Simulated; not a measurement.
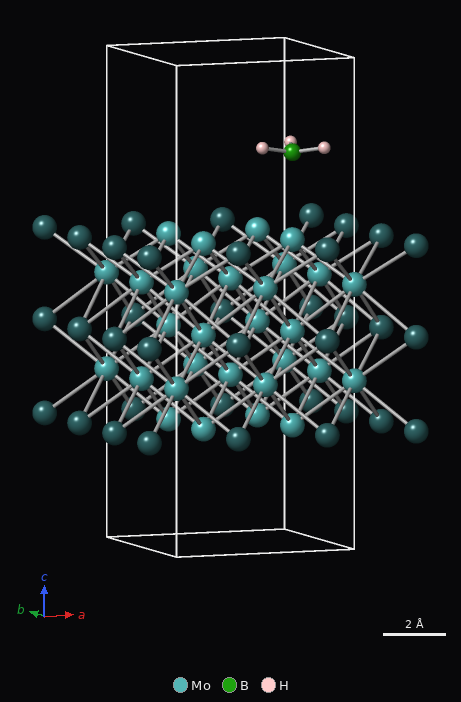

*The input geometry (ball-and-stick view of the cell of the calculation, with the vacuum cut short, seen slightly off an axis; neighbours outside the cell are drawn fainter). An atom can appear more than once, as a periodic image.*

**Geometry relaxation of Mo₂₀BH₃ (part 1 of 6)**

System: Mo₂₀BH₃ (slab, 24 atoms in the cell).
Method: DFT PBE+D3(BJ), scalar-relativistic, plane waves, PAW, no spin polarisation.

The structure derives from an entry of the Crystallography Open Database. The input holds or restrains some coordinates. Forces given for the steps count only the free coordinates. It belongs to a series of runs on one base structure; here: 1 BH3 a cell, flat, over a top Mo site.

**Input**
```yaml
crystal:
  lattice:
    - [6.2604336858, 0.0, 0.0]
    - [0.0, 6.2604336858, 0.0]
    - [0.0, 0.0, 24.4670336858]
  atoms:
    - { symbol: Mo, position: [0.25, 0.75, 0.326970572] }
    - { symbol: Mo, position: [0.25, 0.25, 0.326970572] }
    - { symbol: Mo, position: [0.75, 0.75, 0.326970572] }
    - { symbol: Mo, position: [0.75, 0.25, 0.326970572] }
    - { symbol: Mo, position: [0.5, 0.5, 0.3909386215] }
    - { symbol: Mo, position: [0.5, 0.0, 0.3909386215] }
    - { symbol: Mo, position: [0.0, 0.5, 0.3909386215] }
    - { symbol: Mo, position: [0.0, 0.0, 0.3909386215] }
    - { symbol: Mo, position: [0.75, 0.25, 0.4537170751] }
    - { symbol: Mo, position: [0.75, 0.75, 0.4537170751] }
    - { symbol: Mo, position: [0.25, 0.25, 0.4537170751] }
    - { symbol: Mo, position: [0.25, 0.75, 0.4537170751] }
    - { symbol: Mo, position: [0.0, 0.0, 0.5208132322] }
    - { symbol: Mo, position: [0.0, 0.5, 0.5208132322] }
    - { symbol: Mo, position: [0.5, 0.0, 0.5208132322] }
    - { symbol: Mo, position: [0.5, 0.5, 0.5208132322] }
    - { symbol: Mo, position: [0.25, 0.75, 0.577081406] }
    - { symbol: Mo, position: [0.25, 0.25, 0.577081406] }
    - { symbol: Mo, position: [0.75, 0.75, 0.577081406] }
    - { symbol: Mo, position: [0.75, 0.25, 0.577081406] }
    - { symbol: B, position: [0.75, 0.25, 0.694790812] }
    - { symbol: H, position: [0.8741680567, 0.1099214359, 0.703234827] }
    - { symbol: H, position: [0.8092239111, 0.4275750736, 0.703234827] }
    - { symbol: H, position: [0.5665923311, 0.2125005543, 0.703234827] }
basis:
  ecutwfc: 420
kpoints:
  mp_grid: { grid: [3, 3, 1] }
hamiltonian:
  xc: pbe
  dispersion: d3bj
scf:
  occupations: { method: gaussian, width: 0.1 }
output:
  forces: true
  eigenvalues: true
  write_density: true
  write_potential: true
  elf: true
  volumetric_format: npy
relax:
  adjacent_minimum: "off"
  f_tol: 0.04
  max_steps: 100
  constraints: [{ sites: [0, 1, 2, 3, 4, 5, 6, 7] }]
efield:
  axis: 3
  dipole_correction: true
  ramp_width: 0.04
```

Launched with:
```bash
dft run input.yaml --threads 4 --pin off --max-ram 10240MiB --backend cpu --events-out ev --progress --plain --runs-dir out
```

**The program's output**
```
Engine: dft, x86_64-unknown-linux-gnu
Pseudopotentials: kind: paw
Pseudopotential: Mo, paw, valence charge 14, recommended cutoff 420 eV (normal), Mo.paw
Pseudopotential: B, paw, valence charge 3, recommended cutoff 420 eV (normal), B.paw
Pseudopotential: H, paw, valence charge 1, recommended cutoff 420 eV (normal), H.paw
Functional definition: PBE
  parameter kappa = 0.804
  parameter beta = 0.06672455060314922
  exchange = pbe_x(kappa = kappa, mu = beta*pi^2/3)
  correlation = pbe_c(beta = beta)
Crystal: 24 atoms, lattice volume = 958.937 Å³
Basis set: ecut = 420 eV, 18845 PW (Γ), exchange–correlation on 90×90×360 points (8 copies of the dense FFT grid, shifted against one another)
Bands: 172, of which v1, the nominal top of the filled ones, is band 143 counted from 1 (142 counted from 0)
Symmetry: 1 space group operations
Space group: P1 (ITA 1), of the structure as read, at distance tolerance 9.9e-5 Å
k-points: 5 of 9 (time reversal used)
Non-local potential: Mo, projectors of the file, l = 0: 3, l = 1: 2, l = 2: 2, l = 3: 1
Non-local potential: B, projectors of the file, l = 0: 2, l = 1: 2, l = 2: 1
Non-local potential: H, projectors of the file, l = 0: 2, l = 1: 1
PAW form: soft (Blöchl's): semilocal exchange-correlation on the pseudo side does not see the compensation charge
PAW one-centre angular grid: Mo, 590 points (default); XC on 64 Gauss nodes
PAW one-centre angular grid: B, 110 points (default); XC on 64 Gauss nodes
PAW one-centre angular grid: H, 110 points (default); XC on 64 Gauss nodes
Initial density: superposition of atomic densities (neutral atoms: chi_scale 0, normalization atom), corrected by the library's trained network
Initial wavefunctions: pseudopotential atomic-orbital guess
Functional: x = pbe(κ = 0.804, μ = 0.2195149727645171), c = pbe(β = 0.06672455060314922)
SCF iter   1: F=—  HF=-99316.919028 eV  |F-HF|=—  |Δ(HF+E_count)|=         —  Δρ=8.60e-3  dr2=2.99e0  ethr=1.77e-3  p=-0.169 e·Å  D=-3.20e-2 V/Å  ΔV_dip=0.78 eV  dr2_dipole=1.73e-1  V_vac-E_F(+/−)=4.79/4.01 eV  ⟨swp⟩=8.8  Hψ=3813  notcnv=0
efield: sawtooth ramp at fractional position 0.9951 (placed from the atoms, in the widest stretch of the axis that holds none; the zero of the levels goes with the place), width 0.0400; the density the first Hamiltonian is built on has a dipole p = -0.169 e·Å; the dipole correction subtracts the counter field D = -3.20e-2 V/Å, which shifts the + side's vacuum level by +0.78 eV against the − side's; the planar-averaged density in the ramp window peaks in size at 1.6e-5 e/Å³
preconditioner: auto → LDOS  [metal: Δε(μ)=0.052 eV  Ē_g=3.777 eV  σ=0.100 eV  W_gap=0.28  n_scr=156 (ndim 8)  ℏωp=13.5 eV  f_vac=0.562  D(μ)=25.69/eV (n_scr^D=156)  β→1.0]
SCF iter   2: F=—  HF=-99316.793389 eV  |F-HF|=—  |Δ(HF+E_count)|=   1.26e-1  Δρ=5.41e-3  dr2=6.45e-1  ethr=1.05e-3  p=-0.254 e·Å  D=-4.79e-2 V/Å  ΔV_dip=1.17 eV  dr2_dipole=7.90e-5  V_vac-E_F(+/−)=5.14/3.97 eV  ⟨swp⟩=2.2  Hψ=1280  notcnv=0  defer=76
SCF iter   3: F=—  HF=-99316.744573 eV  |F-HF|=—  |Δ(HF+E_count)|=   4.88e-2  Δρ=2.89e-3  dr2=2.10e-1  ethr=2.26e-4  p=-0.251 e·Å  D=-4.73e-2 V/Å  ΔV_dip=1.16 eV  dr2_dipole=3.20e-3  V_vac-E_F(+/−)=5.16/4.00 eV  ⟨swp⟩=2.4  Hψ=1172  notcnv=0  defer=76
SCF iter   4: F=—  HF=-99316.727056 eV  |F-HF|=—  |Δ(HF+E_count)|=   1.75e-2  Δρ=6.38e-4  dr2=1.05e-2  ethr=7.34e-5  p=-0.254 e·Å  D=-4.80e-2 V/Å  ΔV_dip=1.17 eV  dr2_dipole=1.15e-3  V_vac-E_F(+/−)=5.18/4.01 eV  ⟨swp⟩=2.6  Hψ=1131  notcnv=0  defer=76
SCF iter   5: F=—  HF=-99316.726639 eV  |F-HF|=—  |Δ(HF+E_count)|=   4.17e-4  Δρ=3.25e-4  dr2=2.74e-3  ethr=3.68e-6  p=-0.255 e·Å  D=-4.82e-2 V/Å  ΔV_dip=1.18 eV  dr2_dipole=5.74e-4  V_vac-E_F(+/−)=5.19/4.01 eV  ⟨swp⟩=3.0  Hψ=1287  notcnv=0  defer=54
SCF iter   6: F=—  HF=-99316.726669 eV  |F-HF|=—  |Δ(HF+E_count)|=   3.01e-5  Δρ=1.71e-4  dr2=7.92e-4  ethr=9.57e-7  p=-0.252 e·Å  D=-4.76e-2 V/Å  ΔV_dip=1.17 eV  dr2_dipole=1.60e-4  V_vac-E_F(+/−)=5.19/4.03 eV  ⟨swp⟩=2.0  Hψ=1092  notcnv=0  defer=54
SCF iter   7: F=—  HF=-99316.726640 eV  |F-HF|=—  |Δ(HF+E_count)|=   2.92e-5  Δρ=4.41e-5  dr2=4.63e-5  ethr=2.77e-7  p=-0.251 e·Å  D=-4.74e-2 V/Å  ΔV_dip=1.16 eV  dr2_dipole=5.66e-6  V_vac-E_F(+/−)=5.19/4.03 eV  ⟨swp⟩=2.0  Hψ=1118  notcnv=0  defer=54
SCF iter   8: F=-99316.726629 eV  HF=-99316.726641 eV  |F-HF|=1.18e-5  |Δ(HF+E_count)|=   8.66e-7  Δρ=2.09e-5  dr2=1.73e-5  ethr=1.40e-8  p=-0.250 e·Å  D=-4.73e-2 V/Å  ΔV_dip=1.16 eV  dr2_dipole=1.79e-8  V_vac-E_F(+/−)=5.19/4.04 eV  ⟨swp⟩=25.6  Hψ=9388  notcnv=0
SCF 1 converged in 8 iterations: F = -99316.726629 eV  dr2 = 1.73e-5
  Residual-converged pass: ⟨swp⟩=1.0  Hψ=880  notcnv=0  max |occ|·‖R‖ = 7.1e-9 eV (tolerance 1.0e-8 eV)  dr2=1.73e-5  dr2_onsite=1.29e-7  max |Δocc| = 3.9e-11
  greatest PAW one-centre occupation: 0.998 electrons in one spin orbital (limit 2), on the Mo atom at site 19 (counted from 0), in its partial waves of l = 0
relax step   1: F+E_penalty+E_count = -99316.72662910 eV  Δ(F+E_penalty+E_count) = +0.000e0 eV  max|allowed force component| = 5.926e-1 eV/Å  Δτ_max = 0.0000 Å  (8 SCF iters, dr2 threshold 4.00e-5 eV, accepted)
Initial density: handed on by an earlier stage of this run
Initial wavefunctions: those handed on with the density
iter 1 solved again at ethr=5.17e-4 eV; its pass at ethr=3.10e-3 eV (dr2=1.48e0 eV) is discarded
SCF iter   1: F=—  HF=-99317.081074 eV  |F-HF|=—  |Δ(HF+E_count)|=         —  Δρ=8.93e-3  dr2=1.48e0  ethr=5.17e-4  p=-0.250 e·Å  D=-4.73e-2 V/Å  ΔV_dip=1.16 eV  dr2_dipole=2.84e-1  V_vac-E_F(+/−)=5.17/4.02 eV  ⟨swp⟩=1.0  Hψ=2972  notcnv=0  defer=36
efield: sawtooth ramp at fractional position 0.9951 (handed on by an earlier solve), width 0.0400; the density the first Hamiltonian is built on has a dipole p = -0.250 e·Å; the dipole correction subtracts the counter field D = -4.73e-2 V/Å, which shifts the + side's vacuum level by +1.16 eV against the − side's; the planar-averaged density in the ramp window peaks in size at 1.3e-6 e/Å³
preconditioner: auto → LDOS  [metal: Δε(μ)=0.031 eV  Ē_g=3.738 eV  σ=0.100 eV  W_gap=0.17  n_scr=156 (ndim 8)  ℏωp=13.5 eV  f_vac=0.561  D(μ)=26.90/eV (n_scr^D=164)  β→1.0]
SCF iter   2: F=—  HF=-99316.884641 eV  |F-HF|=—  |Δ(HF+E_count)|=   1.96e-1  Δρ=3.72e-3  dr2=5.40e-1  ethr=5.17e-4  p=-0.109 e·Å  D=-2.05e-2 V/Å  ΔV_dip=0.50 eV  dr2_dipole=1.96e-1  V_vac-E_F(+/−)=4.56/4.05 eV  ⟨swp⟩=3.2  Hψ=1501  notcnv=0  defer=36
SCF iter   3: F=—  HF=-99316.853922 eV  |F-HF|=—  |Δ(HF+E_count)|=   3.07e-2  Δρ=1.40e-3  dr2=6.85e-2  ethr=1.89e-4  p=-0.153 e·Å  D=-2.88e-2 V/Å  ΔV_dip=0.70 eV  dr2_dipole=8.46e-3  V_vac-E_F(+/−)=4.75/4.05 eV  ⟨swp⟩=2.0  Hψ=1353  notcnv=0  defer=40
SCF iter   4: F=—  HF=-99316.851934 eV  |F-HF|=—  |Δ(HF+E_count)|=   1.99e-3  Δρ=8.79e-4  dr2=2.66e-2  ethr=2.39e-5  p=-0.151 e·Å  D=-2.86e-2 V/Å  ΔV_dip=0.70 eV  dr2_dipole=3.56e-3  V_vac-E_F(+/−)=4.74/4.04 eV  ⟨swp⟩=2.0  Hψ=1105  notcnv=0  defer=40
SCF iter   5: F=—  HF=-99316.850458 eV  |F-HF|=—  |Δ(HF+E_count)|=   1.48e-3  Δρ=2.12e-4  dr2=1.24e-3  ethr=9.30e-6  p=-0.153 e·Å  D=-2.89e-2 V/Å  ΔV_dip=0.71 eV  dr2_dipole=2.47e-5  V_vac-E_F(+/−)=4.75/4.04 eV  ⟨swp⟩=2.0  Hψ=1084  notcnv=0  defer=40
SCF iter   6: F=—  HF=-99316.850737 eV  |F-HF|=—  |Δ(HF+E_count)|=   2.79e-4  Δρ=1.01e-4  dr2=2.72e-4  ethr=4.34e-7  p=-0.152 e·Å  D=-2.87e-2 V/Å  ΔV_dip=0.70 eV  dr2_dipole=9.60e-6  V_vac-E_F(+/−)=4.75/4.04 eV  ⟨swp⟩=3.0  Hψ=1304  notcnv=0  defer=42
SCF iter   7: F=—  HF=-99316.850733 eV  |F-HF|=—  |Δ(HF+E_count)|=   4.47e-6  Δρ=3.42e-5  dr2=3.45e-5  ethr=9.51e-8  p=-0.151 e·Å  D=-2.85e-2 V/Å  ΔV_dip=0.70 eV  dr2_dipole=2.84e-7  V_vac-E_F(+/−)=4.74/4.05 eV  ⟨swp⟩=2.0  Hψ=1054  notcnv=0  defer=42
SCF iter   8: F=-99316.850731 eV  HF=-99316.850733 eV  |F-HF|=2.72e-6  |Δ(HF+E_count)|=   8.07e-7  Δρ=1.30e-5  dr2=4.41e-6  ethr=7.67e-9  p=-0.151 e·Å  D=-2.84e-2 V/Å  ΔV_dip=0.69 eV  dr2_dipole=7.57e-8  V_vac-E_F(+/−)=4.74/4.05 eV  ⟨swp⟩=24.0  Hψ=8630  notcnv=0
SCF 2 converged in 8 iterations: F = -99316.850731 eV  dr2 = 4.41e-6
[... from here on the iterations of each SCF are left out, up to the last one ...]
  Residual-converged pass: ⟨swp⟩=1.0  Hψ=880  notcnv=0  max |occ|·‖R‖ = 7.0e-9 eV (tolerance 1.0e-8 eV)  dr2=4.41e-6  dr2_onsite=5.78e-8  max |Δocc| = 1.3e-10
relax step   2: F+E_penalty+E_count = -99316.85073060 eV  Δ(F+E_penalty+E_count) = -1.241e-1 eV  max|allowed force component| = 6.296e-1 eV/Å  Δτ_max = 0.1943 Å  (8 SCF iters, dr2 threshold 2.19e-5 eV, accepted)
[... from here on the SCF iterations and repeated set-up lines of each step are left out, up to the last step ...]
SCF 3 converged in 8 iterations: F = -99316.957778 eV  dr2 = 1.80e-5
relax step   3: F+E_penalty+E_count = -99316.95777766 eV  Δ(F+E_penalty+E_count) = -1.070e-1 eV  max|allowed force component| = 3.872e-1 eV/Å  Δτ_max = 0.1962 Å  (8 SCF iters, dr2 threshold 2.48e-5 eV, accepted)
SCF 4 converged in 9 iterations: F = -99317.072047 eV  dr2 = 1.03e-5
relax step   4: F+E_penalty+E_count = -99317.07204740 eV  Δ(F+E_penalty+E_count) = -1.143e-1 eV  max|allowed force component| = 5.283e-1 eV/Å  Δτ_max = 0.1966 Å  (9 SCF iters, dr2 threshold 5.67e-5 eV, accepted)
SCF 5 converged in 7 iterations: F = -99317.200304 eV  dr2 = 1.55e-5
relax step   5: F+E_penalty+E_count = -99317.20030413 eV  Δ(F+E_penalty+E_count) = -1.283e-1 eV  max|allowed force component| = 7.040e-1 eV/Å  Δτ_max = 0.1663 Å  (7 SCF iters, dr2 threshold 1.00e-4 eV, accepted)
SCF 6 converged in 6 iterations: F = -99317.560675 eV  dr2 = 4.14e-5
relax step   6: F+E_penalty+E_count = -99317.56067452 eV  Δ(F+E_penalty+E_count) = -3.604e-1 eV  max|allowed force component| = 1.080e0 eV/Å  Δτ_max = 0.1947 Å  (6 SCF iters, dr2 threshold 1.00e-4 eV, accepted)
SCF 7 converged in 6 iterations: F = -99317.969197 eV  dr2 = 4.67e-5
relax step   7: F+E_penalty+E_count = -99317.96919683 eV  Δ(F+E_penalty+E_count) = -4.085e-1 eV  max|allowed force component| = 1.172e0 eV/Å  Δτ_max = 0.1948 Å  (6 SCF iters, dr2 threshold 1.00e-4 eV, accepted)
SCF 8 converged in 6 iterations: F = -99318.281433 eV  dr2 = 2.12e-5
relax step   8: F+E_penalty+E_count = -99318.28143258 eV  Δ(F+E_penalty+E_count) = -3.122e-1 eV  max|allowed force component| = 6.937e-1 eV/Å  Δτ_max = 0.1952 Å  (6 SCF iters, dr2 threshold 1.00e-4 eV, accepted)
SCF 9 converged in 6 iterations: F = -99318.446705 eV  dr2 = 2.29e-5
relax step   9: F+E_penalty+E_count = -99318.44670464 eV  Δ(F+E_penalty+E_count) = -1.653e-1 eV  max|allowed force component| = 3.120e-1 eV/Å  Δτ_max = 0.1944 Å  (6 SCF iters, dr2 threshold 1.00e-4 eV, accepted)
SCF 10 converged in 7 iterations: F = -99318.628269 eV  dr2 = 4.80e-6
relax step  10: F+E_penalty+E_count = -99318.62826866 eV  Δ(F+E_penalty+E_count) = -1.816e-1 eV  max|allowed force component| = 2.630e-1 eV/Å  Δτ_max = 0.1950 Å  (7 SCF iters, dr2 threshold 1.97e-5 eV, accepted)
SCF 11 converged in 7 iterations: F = -99318.838477 eV  dr2 = 2.87e-6
relax step  11: F+E_penalty+E_count = -99318.83847723 eV  Δ(F+E_penalty+E_count) = -2.102e-1 eV  max|allowed force component| = 3.383e-1 eV/Å  Δτ_max = 0.1951 Å  (7 SCF iters, dr2 threshold 1.40e-5 eV, accepted)
SCF 12 converged in 5 iterations: F = -99319.044426 eV  dr2 = 7.05e-5
relax step  12: F+E_penalty+E_count = -99319.04442635 eV  Δ(F+E_penalty+E_count) = -2.059e-1 eV  max|allowed force component| = 4.163e-1 eV/Å  Δτ_max = 0.1951 Å  (5 SCF iters, dr2 threshold 8.14e-5 eV, accepted)
SCF 13 converged in 5 iterations: F = -99319.239345 eV  dr2 = 4.84e-5
relax step  13: F+E_penalty+E_count = -99319.23934542 eV  Δ(F+E_penalty+E_count) = -1.949e-1 eV  max|allowed force component| = 3.963e-1 eV/Å  Δτ_max = 0.1951 Å  (5 SCF iters, dr2 threshold 1.00e-4 eV, accepted)
SCF 14 converged in 6 iterations: F = -99319.440045 eV  dr2 = 1.54e-5
relax step  14: F+E_penalty+E_count = -99319.44004505 eV  Δ(F+E_penalty+E_count) = -2.007e-1 eV  max|allowed force component| = 3.339e-1 eV/Å  Δτ_max = 0.1957 Å  (6 SCF iters, dr2 threshold 1.00e-4 eV, accepted)
SCF 15 converged in 6 iterations: F = -99319.670993 eV  dr2 = 1.65e-5
relax step  15: F+E_penalty+E_count = -99319.67099300 eV  Δ(F+E_penalty+E_count) = -2.309e-1 eV  max|allowed force component| = 2.649e-1 eV/Å  Δτ_max = 0.1962 Å  (6 SCF iters, dr2 threshold 7.91e-5 eV, accepted)
SCF 16 converged in 6 iterations: F = -99319.869429 eV  dr2 = 1.52e-5
relax step  16: F+E_penalty+E_count = -99319.86942930 eV  Δ(F+E_penalty+E_count) = -1.984e-1 eV  max|allowed force component| = 2.402e-1 eV/Å  Δτ_max = 0.1950 Å  (6 SCF iters, dr2 threshold 4.41e-5 eV, accepted)
SCF 17 converged in 6 iterations: F = -99320.022804 eV  dr2 = 1.45e-5
relax step  17: F+E_penalty+E_count = -99320.02280367 eV  Δ(F+E_penalty+E_count) = -1.534e-1 eV  max|allowed force component| = 2.623e-1 eV/Å  Δτ_max = 0.2000 Å  (6 SCF iters, dr2 threshold 3.63e-5 eV, accepted)
SCF 18 converged in 6 iterations: F = -99320.136532 eV  dr2 = 1.69e-5
relax step  18: F+E_penalty+E_count = -99320.13653231 eV  Δ(F+E_penalty+E_count) = -1.137e-1 eV  max|allowed force component| = 1.307e-1 eV/Å  Δτ_max = 0.1925 Å  (6 SCF iters, dr2 threshold 5.66e-5 eV, accepted)
SCF 19 converged in 7 iterations: F = -99320.223670 eV  dr2 = 1.57e-6
relax step  19: F+E_penalty+E_count = -99320.22366995 eV  Δ(F+E_penalty+E_count) = -8.714e-2 eV  max|allowed force component| = 1.959e-1 eV/Å  Δτ_max = 0.1950 Å  (7 SCF iters, dr2 threshold 4.24e-6 eV, accepted)
SCF 20 converged in 7 iterations: F = -99320.315081 eV  dr2 = 5.80e-6
relax step  20: F+E_penalty+E_count = -99320.31508079 eV  Δ(F+E_penalty+E_count) = -9.141e-2 eV  max|allowed force component| = 3.714e-1 eV/Å  Δτ_max = 0.1953 Å  (7 SCF iters, dr2 threshold 9.52e-6 eV, accepted)
SCF 21 converged in 6 iterations: F = -99320.418852 eV  dr2 = 4.68e-5
relax step  21: F+E_penalty+E_count = -99320.41885239 eV  Δ(F+E_penalty+E_count) = -1.038e-1 eV  max|allowed force component| = 3.080e-1 eV/Å  Δτ_max = 0.1904 Å  (6 SCF iters, dr2 threshold 1.00e-4 eV, accepted)
SCF 22 converged in 7 iterations: F = -99320.499124 eV  dr2 = 7.24e-6
relax step  22: F+E_penalty+E_count = -99320.49912376 eV  Δ(F+E_penalty+E_count) = -8.027e-2 eV  max|allowed force component| = 2.469e-1 eV/Å  Δτ_max = 0.1951 Å  (7 SCF iters, dr2 threshold 6.52e-5 eV, accepted)
SCF 23 converged in 6 iterations: F = -99320.519966 eV  dr2 = 1.52e-5
relax step  23: F+E_penalty+E_count = -99320.51996624 eV  Δ(F+E_penalty+E_count) = -2.084e-2 eV  max|allowed force component| = 2.593e-1 eV/Å  Δτ_max = 0.0800 Å  (6 SCF iters, dr2 threshold 3.92e-5 eV, accepted)
SCF 24 converged in 5 iterations: F = -99320.534638 eV  dr2 = 1.05e-5
relax step  24: F+E_penalty+E_count = -99320.53463761 eV  Δ(F+E_penalty+E_count) = -1.467e-2 eV  max|allowed force component| = 1.182e-1 eV/Å  Δτ_max = 0.0251 Å  (5 SCF iters, dr2 threshold 4.32e-5 eV, accepted)
SCF 25 converged in 6 iterations: F = -99320.537892 eV  dr2 = 1.69e-6
relax step  25: F+E_penalty+E_count = -99320.53789190 eV  Δ(F+E_penalty+E_count) = -3.254e-3 eV  max|allowed force component| = 1.105e-1 eV/Å  Δτ_max = 0.0764 Å  (6 SCF iters, dr2 threshold 2.90e-6 eV, accepted)
SCF 26 converged in 6 iterations: F = -99320.541009 eV  dr2 = 9.44e-7
relax step  26: F+E_penalty+E_count = -99320.54100853 eV  Δ(F+E_penalty+E_count) = -3.117e-3 eV  max|allowed force component| = 6.090e-2 eV/Å  Δτ_max = 0.0274 Å  (6 SCF iters, dr2 threshold 2.54e-6 eV, accepted)
```

The PBE+D3(BJ) relaxation behind this (24 atoms in its input) took 7.1 min of wall time on 4 threads of Intel Xeon 6975P-C (Granite Rapids), with a peak memory of 3.3 GiB. The host was shared, and the program was a development build.
